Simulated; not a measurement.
**Field-gradient calculation, with input and output: Ta**

System: Ta (I4/mmm, 1 atom in the cell).
Method: DFT, PBE, PAW with the program's default frozen-core files, scalar-relativistic, no spin polarisation.

The structure derives from an entry of the Crystallography Open Database. It belongs to a series of runs on one base structure; here: equal xx and yy strain of +3 %, PAW files. Figures and captions count atoms from 1; the log counts them from 0 in places.

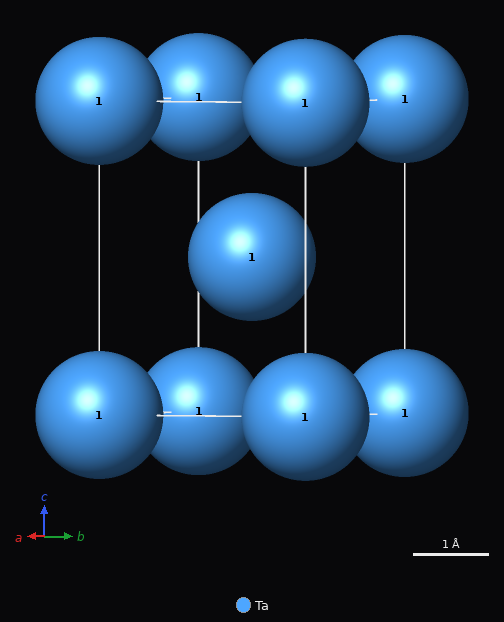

Fig. 1: The input geometry (spheres-only view of the cell 2 times as large as that of the calculation, set on its symmetry axes, seen at an oblique angle; atoms are numbered from 1 in the order of the input).

Input
```yaml
crystal:
  lattice:
    - [0.0, 2.1733, 2.11]
    - [2.1733, 0.0, 2.11]
    - [2.1733, 2.1733, 0.0]
  atoms:
    - { symbol: Ta, position: [0.0, 0.0, 0.0] }
kpoints:
  mp_grid: { grid: [15, 15, 15] }
scf:
  occupations: { method: fermi_dirac, width: 0.08 }
hamiltonian:
  xc: pbe
  pseudopotentials: { kind: paw }
output:
  forces: true
  stress: true
  eigenvalues: true
  efg: { contact_densities: true }
  write_density: true
  write_potential: true
  elf: true
  volumetric_format: npy
```

Command:
```bash
dft run input.yaml --threads 1 --pin off --max-ram 3072MiB --backend cpu --events-out ev --progress --plain --runs-dir out
```

Log
```
Ta: output.efg is read without spin–orbit coupling, which moves field gradients at and beside such atoms by some per cent and up to a factor of two; PAW files take it under magnetization.noncollinear and magnetization.spin_orbit
Engine: dft, aarch64-unknown-linux-gnu
Pseudopotentials: kind: paw
Pseudopotential: Ta, paw, valence charge 13, recommended cutoff 420 eV (normal), Ta.paw
Functional definition: PBE
  parameter kappa = 0.804
  parameter beta = 0.06672455060314922
  exchange = pbe_x(kappa = kappa, mu = beta*pi^2/3)
  correlation = pbe_c(beta = beta)
Crystal: 1 atoms, lattice volume = 19.932 Å³
Basis set: ecut = 420 eV, 387 PW (Γ), exchange–correlation on 48×48×48 points (8 copies of the dense FFT grid, shifted against one another)
Bands: 11, of which v1, the nominal top of the filled ones, is band 7 counted from 1 (6 counted from 0)
Symmetry: 16 space group operations
Space group: I4/mmm (ITA 139), of the structure as read, at distance tolerance 2.7e-5 Å
k-points: 288 of 3375
Non-local potential: Ta, projectors of the file, l = 0: 3, l = 1: 2, l = 2: 2, l = 3: 1
PAW form: soft (Blöchl's): semilocal exchange-correlation on the pseudo side does not see the compensation charge
PAW one-centre angular grid: Ta, 590 points (default); XC on 64 Gauss nodes
Initial density: superposition of atomic densities (neutral atoms: chi_scale 0, normalization atom), corrected by the library's trained network
Initial wavefunctions: pseudopotential atomic-orbital guess
Functional: x = pbe(κ = 0.804, μ = 0.2195149727645171), c = pbe(β = 0.06672455060314922)
SCF iter   1: F=—  HF=-9931.991703 eV  |F-HF|=—  |Δ(HF+E_count)|=         —  Δρ=3.06e-3  dr2=9.97e-4  ethr=1.77e-3  ⟨swp⟩=5.2  Hψ=17796  notcnv=0
preconditioner: auto → none  [metal: Δε(μ)=0.006 eV  Ē_g=7.378 eV  σ=0.080 eV  W_gap=0.02  n_scr=8 (ndim 8)  ℏωp=18.6 eV  f_vac=0.000  D(μ)=1.42/eV (n_scr^D=14)  sad-step TF]
SCF iter   2: F=—  HF=-9931.991840 eV  |F-HF|=—  |Δ(HF+E_count)|=   1.37e-4  Δρ=1.99e-3  dr2=4.48e-4  ethr=7.67e-6  ⟨swp⟩=2.4  Hψ=6562  notcnv=0
SCF iter   3: F=—  HF=-9931.991939 eV  |F-HF|=—  |Δ(HF+E_count)|=   9.89e-5  Δρ=4.77e-4  dr2=1.38e-5  ethr=3.44e-6  ⟨swp⟩=2.3  Hψ=4118  notcnv=0
SCF iter   4: F=—  HF=-9931.991937 eV  |F-HF|=—  |Δ(HF+E_count)|=   1.87e-6  Δρ=1.73e-4  dr2=1.68e-6  ethr=1.06e-7  ⟨swp⟩=1.3  Hψ=3567  notcnv=0
iter 5 did not close the SCF: its close was put off for the readings that it lacked (scf_convergence_deferred on its scf_iter line)
SCF iter   5: F=-9931.991937 eV  HF=-9931.991937 eV  |F-HF|=3.02e-8  |Δ(HF+E_count)|=   9.52e-8  Δρ=3.22e-5  dr2=8.72e-8  ethr=1.29e-8  ⟨swp⟩=2.2  Hψ=5052  notcnv=0
SCF iter   6: F=-9931.991937 eV  HF=-9931.991937 eV  |F-HF|=2.78e-9  |Δ(HF+E_count)|=   2.26e-8  Δρ=9.75e-6  dr2=6.68e-9  ethr=6.71e-10  ⟨swp⟩=6.0  Hψ=15208  notcnv=0
SCF 1 converged in 6 iterations: F = -9931.991937 eV  dr2 = 6.68e-9
  greatest PAW one-centre occupation: 0.999 electrons in one spin orbital (limit 2), on the Ta atom at site 0 (counted from 0), in its partial waves of l = 0
```

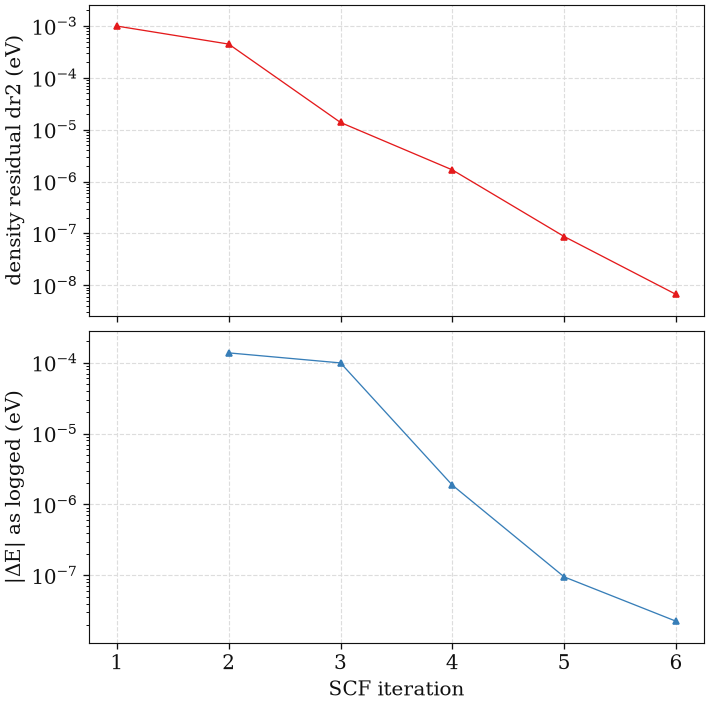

Fig. 2: Convergence of the self-consistent field: density residual dr2 and size of the energy change against the SCF iteration. The residual falls at every step.

```
SCF converged after 6 iterations
Free energy (F): -9931.991937 eV
Harris-Foulkes:  -9931.991937 eV  (|F-HF|=2.78e-9)
Internal energy: -9931.962394 eV  (E = F + TS)
E sigma→0 (E₀):  -9931.977166 eV
Entropy (-TS):   -0.029543 eV (-29.543 meV/atom)
Fermi energy:    16.928492 eV
--- Per-component energies (eV) ---
  E_band       = -131.173636
  E_kinetic    = 362.712636
  E_local      = -604.751318  (includes V_loc(G=0)·N_el)
  E_nonlocal   = 13.584688
  E_hartree    = 205.936537
  E_xc         = -217.299353
  E_vxc        = -202.483132  (∫ρ·V_xc dr)
  E_paw        = -8395.983550  (= ΣΔE_a)
  E_vpaw       = -112.110064  (= ΣTr[D̂ρ^β])
  E_aug_tail   = 0.000160  (compensation charges beyond the density's cutoff)
  E_ewald      = -1296.162195
  E_smearing   = -0.029543  (= −TS)
  E_closure    = -0.000000  (closes the sum)
  Σ components = -9931.991937   (vs F -9931.991937, Δ=0.00e0)
--- Forces (eV/Å), atoms counted from 1 ---
  atom   1  Ta    -0.00000000     0.00000000     0.00000000
  max |Σ_I F_I| component: 1.97e-31 eV/Å
--- Stress (GPa, compression-positive) ---
       -8.552634       0.000000       0.000000
        0.000000      -8.552634       0.000000
        0.000000       0.000000     -12.002822
  P = ⅓ Tr σ = -9.7027 GPa (-97.027 kbar)
--- PAW observables at the nuclei: V_zz in 10²¹ V/m², potentials from the cell's mean, atoms counted from 1 ---
  atom   1  Ta V_zz =    +3.869043   η = 0.0000   by run symmetry: allowed
            electrostatic potential = -14498.526844 V   contact ρ = 8154554.331744 e/Å³
--- Band table (eV; the first three rows and the last of 288) ---
  k-point 0: bands = ["-50.7930", "-16.8563", "-16.8532", "-16.8532", "9.0775", "17.2839", "17.2839", "17.6411", "19.9121", "20.3937", "28.9476"]
  k-point 1: bands = ["-50.7901", "-16.8924", "-16.8592", "-16.8589", "9.2430", "17.1995", "17.3613", "17.6618", "19.8489", "20.3097", "29.2890"]
  k-point 2: bands = ["-50.7819", "-16.9987", "-16.8749", "-16.8710", "9.7182", "16.8907", "17.5407", "17.8134", "19.7436", "20.1351", "30.1176"]
  k-point 287: bands = ["-50.6983", "-17.6306", "-17.1959", "-17.1766", "12.9984", "13.9084", "19.5010", "21.9870", "22.8512", "23.3715", "26.3818"]
```

File rho_z.tsv
```
# z_ang	rho[e/angstrom^3]
# format = dft-planar-average/11
# lattice	0.000000000	2.173300000	2.110000000
# lattice	2.173300000	0.000000000	2.110000000
# lattice	2.173300000	2.173300000	0.000000000
# sites	1
# site	73	0.000000000	0.000000000	0.000000000
0.000000	1.183018e0
0.128063	1.168911e0
0.256126	1.121800e0
0.384189	1.033379e0
0.512252	9.033934e-1
0.640315	7.460091e-1
0.768378	5.860188e-1
0.896441	4.477397e-1
1.024503	3.458464e-1
1.152566	2.826444e-1
1.280629	2.496566e-1
1.408692	2.346139e-1
1.536755	2.301448e-1
1.664818	2.346139e-1
1.792881	2.496566e-1
1.920944	2.826444e-1
2.049007	3.458464e-1
2.177070	4.477397e-1
2.305133	5.860188e-1
2.433196	7.460091e-1
2.561259	9.033934e-1
2.689322	1.033379e0
2.817384	1.121800e0
2.945447	1.168911e0
```

File v_z.tsv
```
# z_ang	v_es[eV]	v_tot[eV]
# format = dft-planar-average/11
# xc	pbe
# density_cutoff_ev	1680
# datasets	Ta=:simpson_from_first_knot:soft
# lattice	0.000000000	2.173300000	2.110000000
# lattice	2.173300000	0.000000000	2.110000000
# lattice	2.173300000	2.173300000	0.000000000
# sites	1
# site	73	0.000000000	0.000000000	0.000000000
0.000000	-2.255282e0	-1.724851e1
0.128063	-1.842220e0	-1.674614e1
0.256126	-6.518439e-1	-1.528943e1
0.384189	1.176515e0	-1.301972e1
0.512252	3.436830e0	-1.016043e1
0.640315	5.896208e0	-6.989608e0
0.768378	8.344593e0	-3.779208e0
0.896441	1.063065e1	-7.652692e-1
1.024503	1.266093e1	1.869999e0
1.152566	1.435734e1	4.002136e0
1.280629	1.562130e1	5.517009e0
1.408692	1.636686e1	6.347717e0
1.536755	1.660135e1	6.589845e0
1.664818	1.636686e1	6.347717e0
1.792881	1.562130e1	5.517009e0
1.920944	1.435734e1	4.002136e0
2.049007	1.266093e1	1.869999e0
2.177070	1.063065e1	-7.652692e-1
2.305133	8.344593e0	-3.779208e0
2.433196	5.896208e0	-6.989608e0
2.561259	3.436830e0	-1.016043e1
2.689322	1.176515e0	-1.301972e1
2.817384	-6.518439e-1	-1.528943e1
2.945447	-1.842220e0	-1.674614e1
```

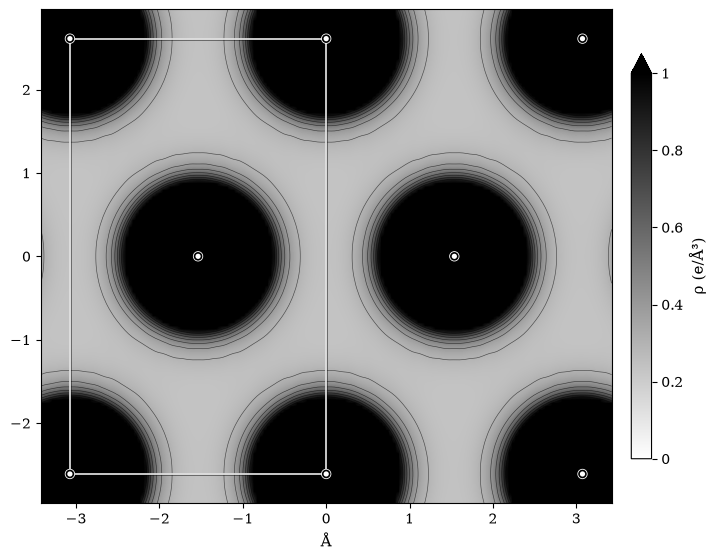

Fig. 3: Valence pseudo-density on the (011̄) plane of the conventional cell. Circles mark the nuclei in the plane (Ta). Ta–Ta (3.03 Å): ρ is about 0.25 e/Å³ halfway. Ta–Ta (3.07 Å): the density is about 0.24 e/Å³ at the midpoint. Away from the nuclei the density in this plane falls to 0.23 e/Å³ at its lowest. The fields are those of the smooth PAW valence density.

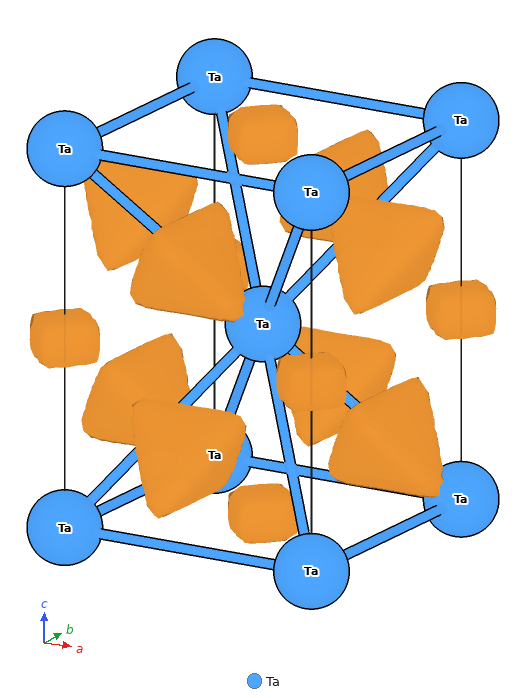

Fig. 4: Isosurface of the ELF at 0.5 (orange), seen at an oblique angle. Only the valence region is drawn (cores and ρ < 0.01 e/Å³ removed). Sticks mark near contacts. The outline is the cell set on symmetry axes. Along the contacts the grid gives the following. Ta–Ta (3.03 Å): the ELF is about 0.30 at the midpoint (no localised pair between them). Ta–Ta (3.07 Å): the ELF is about 0.35 at the midpoint (no localised pair between them).

Results in brief

```tsv
quantity	value
outcome	converged
space group (tolerance 0.01 Å)	I4/mmm (139)
electrons treated	13
free energy	−9931.9919 eV
Fermi energy	16.928 eV
pressure	−9.70 GPa
field gradient V_zz (10²¹ V/m²)	Ta 3.87
largest force (length of the vector)	under 0.001 eV/Å
hardware	1 thread of Arm Neoverse V1, 24 GiB of memory available, shared host
wall time	6.3 s
peak memory	0.4 GiB
```

Notes

Warnings of the run: the field gradients leave out spin–orbit coupling. Spin–orbit coupling is left out, which matters for Ta. The cell is under a tension of 9.7 GPa at this level, so it is not at its equilibrium volume.
